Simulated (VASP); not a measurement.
# The In L₂,₃ edge of InSe with and without a core hole

InSe, hexagonal, space group P6₃/mmc (No. 194), with a = 4.050 Å and c = 16.930 Å. The absorbing In atom has three Se at 2.67 Å and one In at 2.80 Å as nearest neighbours. VASP computed the In L₂,₃ edge with PBEsol in a repeated cell of 72 atoms, once without a core hole and once with a full core hole. Lines are broadened by 0.5 eV, and all curves have the same mean over the range drawn.

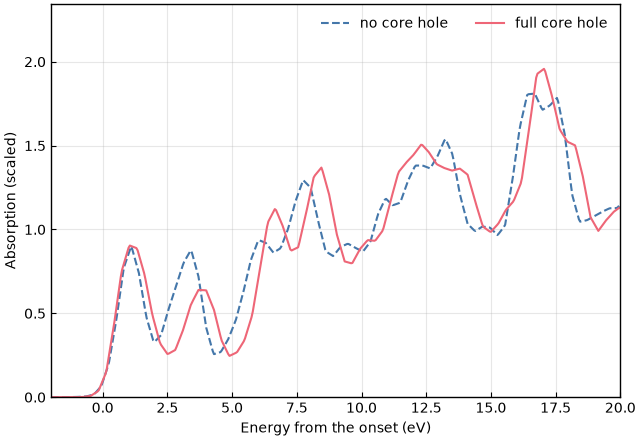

With the hole the first 5 eV of the scaled curve hold 5 % less weight than without it. Counted from the onset, maxima lie at 1.1, 3.4, 6.1, 7.8, 13.2 and 16.7 eV without the hole and at 1.1, 3.7, 6.7, 8.4, 12.3 and 17.0 eV with it. The absolute energies of the program's axis mean little, so each curve starts at its own onset, where it first reaches 5 % of its greatest height. The 2p level's splitting into L₃ and L₂ isn't included.

Wall times of the underlying runs (VASP, PBEsol, InSe, 72 atoms, k-mesh 2×2×2, cutoff 400 eV), all on 8 MPI ranks of AMD EPYC 9R45 (Zen 5), shared host:

| run | wall time |
| --- | --- |
| SCF and core-level spectrum, with a core hole | 50 min |
| SCF and core-level spectrum | 50 min |
